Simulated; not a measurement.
## Molecular dynamics of C3H5AlF2

C3H5AlF2, computed with RKS revPBE/def2-SVP.

The geometry comes from this level: PBE0-D4/def2-TZVP. Figures and captions count atoms from 1; the log counts them from 0 in places.

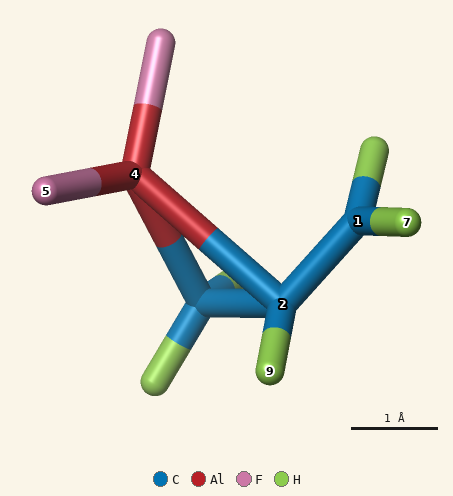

*The input geometry (stick view, seen at a tilt; atoms are numbered from 1 in the order of the input). Sticks mark near contacts.*

Bond lengths as drawn: Al–C 1.94 to 2.32 Å, Al–F 1.64 to 1.65 Å, C–C 1.34 to 1.49 Å and C–H 1.08 to 1.09 Å.

### Input file
```yaml
crystal:
  periodic: [false, false, false]
  atoms:
    - {symbol: C, position_ang: [-0.969246, -0.348222, -1.085202]}
    - {symbol: C, position_ang: [-0.205869, -0.909690, -0.132970]}
    - {symbol: C, position_ang: [0.048708, -0.323610, 1.214936]}
    - {symbol: Al, position_ang: [0.954866, 1.067167, 0.216496]}
    - {symbol: F, position_ang: [2.486820, 0.878492, -0.351771]}
    - {symbol: F, position_ang: [0.216973, 2.515864, -0.041310]}
    - {symbol: H, position_ang: [-1.020866, -0.770115, -2.080428]}
    - {symbol: H, position_ang: [-1.593673, 0.518681, -0.882668]}
    - {symbol: H, position_ang: [0.396386, -1.773090, -0.409499]}
    - {symbol: H, position_ang: [0.601829, -0.978784, 1.879834]}
    - {symbol: H, position_ang: [-0.850428, 0.066208, 1.693283]}
basis:
  gaussian: {orbitals: def2-SVP}
hamiltonian: {xc: {name: revPBE}}
md: {timestep: 1 fs, n_steps: 20, ensemble: nvt_langevin, temperature: 1000, initial_velocities: maxwell_boltzmann, friction: 0.01, seed: 773}
```

Run on 4 threads of Arm Neoverse V2, 23 GiB of memory available, shared host.

Launch command:
```bash
dft run in.yaml --threads 4 --pin off --events-out ev --progress --plain --max-ram 10444MiB
```

### Log
```
Functional definition: revPBE
  name "revPBE"
  cite "Zhang & Yang, Phys. Rev. Lett. 80, 890 (1998) doi:10.1103/PhysRevLett.80.890"
  cite "Perdew, Burke & Ernzerhof, Phys. Rev. Lett. 77, 3865 (1996) doi:10.1103/PhysRevLett.77.3865"
  parameter kappa = 1.245
  parameter beta = 0.06672455060314922
  exchange = pbe_x(kappa = kappa, mu = beta*pi^2/3)
  correlation = pbe_c(beta = beta)
1253 factors; their error is unknown
mean field evaluation 1: about -15201.1558 eV, gradient 7.5e1 eV
mean field evaluation 2: about -15180.0701 eV, gradient 1.3e2 eV
mean field evaluation 4: about -15213.5902 eV, gradient 7.7e0 eV
mean field evaluation 8: about -15213.7240 eV, gradient 1.5e-1 eV
mean field evaluation 16: about -15213.6531 eV, gradient 5.9e-4 eV
mean field -15213.65311246 eV, -559.0914396984 hartree, gradient 2.5e-5 eV, S^2 0.000000; 0 other end points of the search recorded, 0 dependent functions left out
the calculation of the forces begins
reference -15213.65316515 eV, -559.0914416347 hartree; 27, 27 occupied and 86, 86 virtual orbitals, 1253 factors
md step     0: t =     0.00 fs  T =   909.1 K  F+E_penalty+E_count = -15213.65311246 eV  E_kin = 1.292600 eV  (30 SCF iters)
these checks for a lower state are left out or cut short: starts, cluster_reference, orbital_swaps, neighbouring_geometries, increment
1253 factors; their error is unknown
mean field -15213.46567281 eV, -559.0845514184 hartree, gradient 7.2e-6 eV, S^2 0.000000; 0 other end points of the search recorded, 0 dependent functions left out
[... from here on the field's lines of each further geometry are left out, up to the last ...]
md step     1: t =     1.00 fs  T =   719.2 K  F+E_penalty+E_count = -15213.46567281 eV  E_kin = 1.022610 eV  (32 SCF iters)
md step     2: t =     2.00 fs  T =   532.6 K  F+E_penalty+E_count = -15213.14152452 eV  E_kin = 0.757246 eV  (32 SCF iters)
md step     3: t =     3.00 fs  T =   461.3 K  F+E_penalty+E_count = -15213.05124819 eV  E_kin = 0.655865 eV  (32 SCF iters)
md step     4: t =     4.00 fs  T =   555.9 K  F+E_penalty+E_count = -15213.19467188 eV  E_kin = 0.790385 eV  (32 SCF iters)
md step     5: t =     5.00 fs  T =   689.9 K  F+E_penalty+E_count = -15213.35307396 eV  E_kin = 0.980949 eV  (32 SCF iters)
md step     6: t =     6.00 fs  T =   710.9 K  F+E_penalty+E_count = -15213.37130406 eV  E_kin = 1.010752 eV  (32 SCF iters)
md step     7: t =     7.00 fs  T =   573.6 K  F+E_penalty+E_count = -15213.18188381 eV  E_kin = 0.815597 eV  (32 SCF iters)
md step     8: t =     8.00 fs  T =   446.3 K  F+E_penalty+E_count = -15212.91975633 eV  E_kin = 0.634589 eV  (32 SCF iters)
md step     9: t =     9.00 fs  T =   503.5 K  F+E_penalty+E_count = -15212.95589133 eV  E_kin = 0.715951 eV  (32 SCF iters)
md step    10: t =    10.00 fs  T =   719.5 K  F+E_penalty+E_count = -15213.24201550 eV  E_kin = 1.023047 eV  (32 SCF iters)
md step    11: t =    11.00 fs  T =   776.3 K  F+E_penalty+E_count = -15213.32491214 eV  E_kin = 1.103806 eV  (32 SCF iters)
md step    12: t =    12.00 fs  T =   593.6 K  F+E_penalty+E_count = -15213.08539567 eV  E_kin = 0.844001 eV  (32 SCF iters)
md step    13: t =    13.00 fs  T =   409.0 K  F+E_penalty+E_count = -15212.79949826 eV  E_kin = 0.581479 eV  (32 SCF iters)
md step    14: t =    14.00 fs  T =   441.3 K  F+E_penalty+E_count = -15212.79667359 eV  E_kin = 0.627531 eV  (33 SCF iters)
md step    15: t =    15.00 fs  T =   631.5 K  F+E_penalty+E_count = -15212.97975194 eV  E_kin = 0.897836 eV  (32 SCF iters)
md step    16: t =    16.00 fs  T =   716.7 K  F+E_penalty+E_count = -15213.13589627 eV  E_kin = 1.019109 eV  (32 SCF iters)
md step    17: t =    17.00 fs  T =   699.7 K  F+E_penalty+E_count = -15213.21289828 eV  E_kin = 0.994819 eV  (32 SCF iters)
md step    18: t =    18.00 fs  T =   658.6 K  F+E_penalty+E_count = -15213.17081653 eV  E_kin = 0.936368 eV  (32 SCF iters)
md step    19: t =    19.00 fs  T =   534.3 K  F+E_penalty+E_count = -15213.04593523 eV  E_kin = 0.759693 eV  (34 SCF iters)
the calculation of the forces begins
reference -15213.11736856 eV, -559.0717514731 hartree; 27, 27 occupied and 86, 86 virtual orbitals, 1253 factors
1253 factors; their error is unknown
mean field evaluation 192: about -15213.1928 eV, gradient 2.1e-1 eV
mean field -15213.11731686 eV, -559.0717495733 hartree, gradient 1.6e-5 eV, S^2 0.000000; 1 other end points of the search recorded, 0 dependent functions left out
the calculation of the forces begins
reference -15213.11736856 eV, -559.0717514731 hartree; 27, 27 occupied and 86, 86 virtual orbitals, 1253 factors
md step    20: t =    20.00 fs  T =   580.3 K  F+E_penalty+E_count = -15213.11731686 eV  E_kin = 0.825038 eV  (32 SCF iters)
```

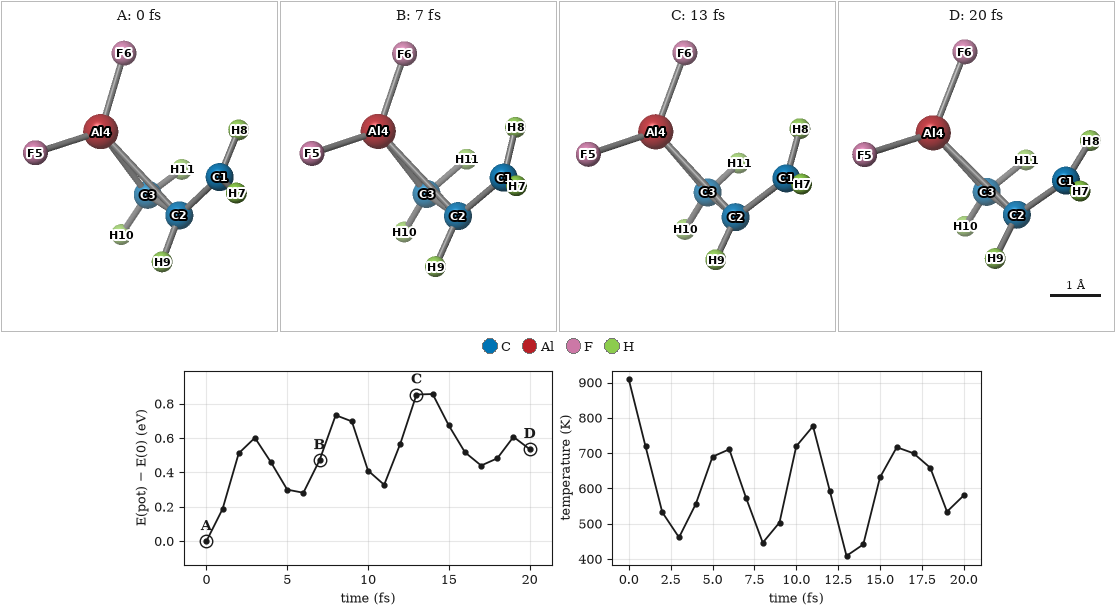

*Frames of the molecular dynamics (ball-and-stick, seen at a tilt) above the curves, on which the letters mark them.*

The trajectory kept here has 21 frames over 20 fs. The temperature starts at 909 K, ranges from 409 to 909 K and averages 615 K over the second half. The potential energy ends 0.536 eV above its first value. After an unweighted best fit of the last frame on the first, the root-mean-square displacement is 0.19 Å, and H8 has moved furthest (0.33 Å).

```
Total energy: -15213.11736856 eV, -559.0717514731 hartree
Atom 0 at    -1.183382    -0.452930    -1.036689 Å, force     1.675529     0.590602     4.891811 eV/Å
Atom 1 at    -0.234227    -0.871534    -0.122913 Å, force     0.095519    -0.820372    -1.164412 eV/Å
Atom 2 at    -0.009263    -0.217901     1.226330 Å, force    -2.084471     0.769890     0.222718 eV/Å
Atom 3 at     1.000598     1.113738     0.248131 Å, force     0.091453     1.481762    -0.786660 eV/Å
Atom 4 at     2.604817     0.933474    -0.388642 Å, force    -1.288738     0.213656     0.520894 eV/Å
Atom 5 at     0.060237     2.564580    -0.034897 Å, force     1.115515    -1.167563     0.113757 eV/Å
Atom 6 at    -1.223698    -0.771816    -1.977890 Å, force    -0.073628    -1.791679    -4.535624 eV/Å
Atom 7 at    -1.914308     0.251436    -0.730580 Å, force    -1.114501     1.158569     0.387175 eV/Å
Atom 8 at     0.484830    -1.667662    -0.545116 Å, force    -0.529156     0.881619     0.870478 eV/Å
Atom 9 at     0.398525    -0.758971     2.074896 Å, force     0.452864    -0.752853     0.145961 eV/Å
Atom 10 at    -1.020616     0.268227     1.602696 Å, force     1.659615    -0.563631    -0.666098 eV/Å
Dipole moment:    -0.212624    -0.423177     0.185553 e Å
```

### Trajectory as extended XYZ (Å, eV, eV/Å), 9 of the 21 frames kept, from step=0 to step=20
```
11
Properties=species:S:1:pos:R:3:forces:R:3 step=0 time_fs=0.0 energy=-15213.65311 temperature=909.1
C    -0.9692   -0.3482   -1.0852   -0.4186   0.2269  -0.5114
C    -0.2059   -0.9097   -0.1330    0.2801  -0.1893   0.6368
C     0.0487   -0.3236    1.2149    0.0949   0.0153   0.0035
Al    0.9549    1.0672    0.2165   -0.3369  -0.5655   0.4601
F     2.4868    0.8785   -0.3518    1.1220  -0.1274  -0.4175
F     0.2170    2.5159   -0.0413   -0.5244   1.0388  -0.1736
H    -1.0209   -0.7701   -2.0804   -0.0549  -0.2369  -0.6122
H    -1.5937    0.5187   -0.8827   -0.3597   0.4724   0.0680
H     0.3964   -1.7731   -0.4095    0.3457  -0.5103  -0.1578
H     0.6018   -0.9788    1.8798    0.3244  -0.3577   0.4146
H    -0.8504    0.0662    1.6933   -0.4728   0.2336   0.2893
11
Properties=species:S:1:pos:R:3:forces:R:3 step=2 time_fs=2.0 energy=-15213.14152 temperature=532.6
C    -0.9971   -0.3640   -1.0599   -1.3895   0.4859  -4.0388
C    -0.1969   -0.9182   -0.1541   -0.7567   1.9163   2.7032
C     0.0463   -0.3077    1.2353    3.5486  -2.4886  -0.9413
Al    0.9622    1.0729    0.2170   -0.0437  -0.8496   0.5795
F     2.4976    0.8789   -0.3595    0.9013  -0.0841  -0.3692
F     0.2091    2.5087   -0.0446   -0.5838   1.1565  -0.2296
H    -1.0491   -0.7849   -2.2011    0.0404   0.9143   2.6351
H    -1.5964    0.5707   -0.8627    0.2567  -0.6789  -0.1252
H     0.3729   -1.7364   -0.3960    1.7834  -2.5994  -0.8549
H     0.6169   -1.0097    1.9591   -0.8604   0.9862  -0.9390
H    -0.8126    0.0980    1.6130   -2.8962   1.2414   1.5803
11
Properties=species:S:1:pos:R:3:forces:R:3 step=5 time_fs=5.0 energy=-15213.35307 temperature=689.9
C    -1.0446   -0.3784   -1.0474   -1.0164   1.3492  -3.2910
C    -0.1932   -0.9180   -0.1732    1.0146  -0.4213   2.7902
C     0.0481   -0.2964    1.2576   -0.3106  -0.4863  -0.4467
Al    0.9717    1.0820    0.2190    0.2867  -1.0119   0.5568
F     2.5185    0.8830   -0.3716    0.4181   0.0093  -0.2056
F     0.1901    2.5044   -0.0478   -0.5210   1.0925  -0.2540
H    -1.0776   -0.7234   -2.1784   -0.0732   0.4903   2.0863
H    -1.6001    0.6081   -0.8272    0.4106  -1.3609  -0.1796
H     0.4578   -1.7918   -0.3932   -0.2670   0.1560  -0.2709
H     0.5730   -0.9818    2.0201   -0.8307   0.8413  -0.9365
H    -0.9191    0.2109    1.5908    0.8890  -0.6582   0.1512
11
Properties=species:S:1:pos:R:3:forces:R:3 step=8 time_fs=8.0 energy=-15212.91976 temperature=446.3
C    -1.1020   -0.3814   -1.0539    2.1256   0.3323   4.1937
C    -0.1796   -0.9203   -0.1781    0.5438  -0.7999   1.4499
C     0.0471   -0.2835    1.2683   -2.9367   1.9003  -2.4516
Al    0.9800    1.0922    0.2274    0.4459  -0.8383   0.3384
F     2.5372    0.8867   -0.3821   -0.0493   0.1003  -0.0112
F     0.1677    2.5089   -0.0463   -0.3157   0.7861  -0.2182
H    -1.1041   -0.6066   -2.0247   -0.1816  -1.5231  -4.6261
H    -1.5768    0.5504   -0.8133   -0.8832   0.7218   0.5274
H     0.5501   -1.8400   -0.4119   -1.5845   1.7769   0.1055
H     0.4736   -0.8910    2.0142    0.7742  -1.2322   1.2355
H    -0.9746    0.2620    1.6236    2.0616  -1.2242  -0.5433
11
Properties=species:S:1:pos:R:3:forces:R:3 step=10 time_fs=10.0 energy=-15213.24202 temperature=719.5
C    -1.1357   -0.3875   -1.0506    3.2999  -1.3598   2.1140
C    -0.1668   -0.9244   -0.1771   -1.1142   0.6022   0.8429
C     0.0320   -0.2697    1.2627   -1.0728   0.4536  -1.7829
Al    0.9844    1.0988    0.2351    0.5910  -0.5226   0.0571
F     2.5522    0.8940   -0.3879   -0.4168   0.1525   0.1496
F     0.1500    2.5168   -0.0463   -0.0964   0.4404  -0.1497
H    -1.1300   -0.5866   -2.0793   -0.1266  -0.9114  -2.0276
H    -1.5995    0.5228   -0.7968   -1.2881   1.4256   0.7602
H     0.5428   -1.7867   -0.4278   -0.8861   0.8890   0.0007
H     0.4432   -0.8699    2.0591    0.5134  -0.6920   0.3806
H    -0.9128    0.2489    1.6244    0.5968  -0.4775  -0.3449
11
Properties=species:S:1:pos:R:3:forces:R:3 step=12 time_fs=12.0 energy=-15213.08540 temperature=593.6
C    -1.1584   -0.3978   -1.0428    2.8153  -0.9987  -1.2390
C    -0.1566   -0.9245   -0.1723   -3.4101   2.7753   0.8013
C     0.0118   -0.2562    1.2518    2.7616  -2.2497  -0.9136
Al    0.9899    1.1052    0.2413    0.6211  -0.0978  -0.2112
F     2.5690    0.9039   -0.3917   -0.7475   0.1893   0.2952
F     0.1307    2.5294   -0.0436    0.1881   0.0141  -0.0624
H    -1.1707   -0.6154   -2.2140   -0.0485   0.0362   2.3390
H    -1.6688    0.5313   -0.7612   -0.4701  -0.0422   0.1989
H     0.5017   -1.7172   -0.4344    0.8415  -1.1090  -0.5087
H     0.4400   -0.8616    2.1271   -0.1527   0.3369  -1.2923
H    -0.8381    0.2214    1.6129   -2.3988   1.1453   0.5929
11
Properties=species:S:1:pos:R:3:forces:R:3 step=15 time_fs=15.0 energy=-15212.97975 temperature=631.5
C    -1.1780   -0.4198   -1.0387    1.5247   0.1250  -1.3321
C    -0.1658   -0.9097   -0.1507   -2.9896   1.5571  -0.5853
C     0.0015   -0.2486    1.2360    1.0305  -0.9586   0.5122
Al    0.9952    1.1119    0.2481    0.4856   0.4791  -0.5050
F     2.5864    0.9127   -0.3897   -1.0403   0.2270   0.4244
F     0.1056    2.5452   -0.0407    0.5609  -0.4764   0.0354
H    -1.2261   -0.6800   -2.2643    0.1764   0.3862   3.3570
H    -1.8007    0.5046   -0.7311    0.5822  -1.3712  -0.3537
H     0.4961   -1.7037   -0.5061    0.3314  -0.2520   0.0993
H     0.4082   -0.8003    2.1500    0.0510   0.0048  -1.3206
H    -0.8823    0.2478    1.6432   -0.7128   0.2789  -0.3315
11
Properties=species:S:1:pos:R:3:forces:R:3 step=18 time_fs=18.0 energy=-15213.17082 temperature=658.6
C    -1.1870   -0.4405   -1.0425    1.7091   0.1774   2.6411
C    -0.2077   -0.8826   -0.1286   -0.5111  -1.1258  -2.0278
C     0.0003   -0.2362    1.2282   -2.2523   1.3042   0.0402
Al    0.9994    1.1118    0.2489    0.1843   1.1712  -0.7271
F     2.5987    0.9236   -0.3870   -1.1845   0.2271   0.4853
F     0.0769    2.5576   -0.0401    0.9486  -0.9715   0.1073
H    -1.2403   -0.7224   -2.0657    0.0759  -0.7188  -1.2713
H    -1.8711    0.3569   -0.7329   -0.2882   0.1527   0.0955
H     0.5169   -1.7296   -0.5709   -1.1491   1.6395   1.2422
H     0.3838   -0.7478    2.0904    0.7409  -1.0784   0.4458
H    -1.0010    0.2804    1.6387    1.7264  -0.7776  -1.0313
11
Properties=species:S:1:pos:R:3:forces:R:3 step=20 time_fs=20.0 energy=-15213.11732 temperature=580.3
C    -1.1834   -0.4529   -1.0367    1.6755   0.5906   4.8918
C    -0.2342   -0.8715   -0.1229    0.0955  -0.8204  -1.1644
C    -0.0093   -0.2179    1.2263   -2.0845   0.7699   0.2227
Al    1.0006    1.1137    0.2481    0.0915   1.4818  -0.7867
F     2.6048    0.9335   -0.3886   -1.2887   0.2137   0.5209
F     0.0602    2.5646   -0.0349    1.1155  -1.1676   0.1138
H    -1.2237   -0.7718   -1.9779   -0.0736  -1.7917  -4.5356
H    -1.9143    0.2514   -0.7306   -1.1145   1.1586   0.3872
H     0.4848   -1.6677   -0.5451   -0.5292   0.8816   0.8705
H     0.3985   -0.7590    2.0749    0.4529  -0.7529   0.1460
H    -1.0206    0.2682    1.6027    1.6596  -0.5636  -0.6661
```

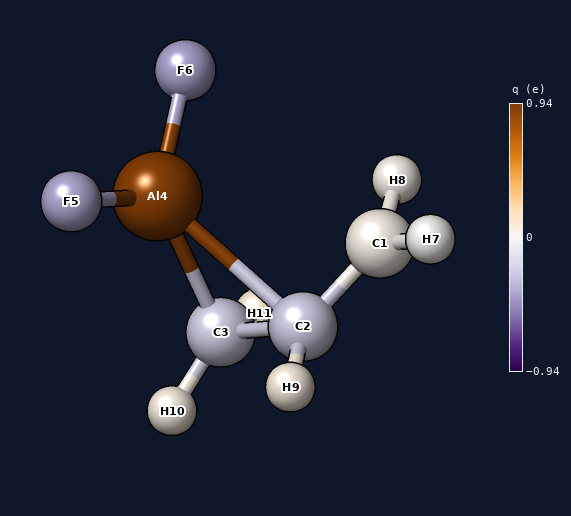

*Mulliken charges, as the colour of each atom (ball-and-stick view, seen at a tilt; atoms are numbered from 1 in the order of the input).*

By element: C −0.23 to +0.04, Al +0.89, F −0.39 to −0.37 and H +0.01 to +0.08 e.

### Key numbers

- outcome: finished
- mean temperature over the second half: 615 K
- trajectory: 20 steps, 20 fs
- ensemble: nvt_langevin
- temperature in the input: 1000 K
- time step: 1 fs
- potential energy (last step): −15213.1174 eV
- SCF solution under orbital rotations (last step): stable
- largest force (length of the vector) (last step): 5.204 eV/Å
- dipole moment (last step): 2.44 D
- wall time: 23 s (CPU time 85 s)
- peak memory: 0.5 GiB

### Notes

So short a trajectory is not equilibrated. The logged temperature at the start can lie below the typed one, since it is counted over all degrees of freedom. The temperature stays far from the 1000 K of the thermostat over the second half: the run isn't equilibrated.
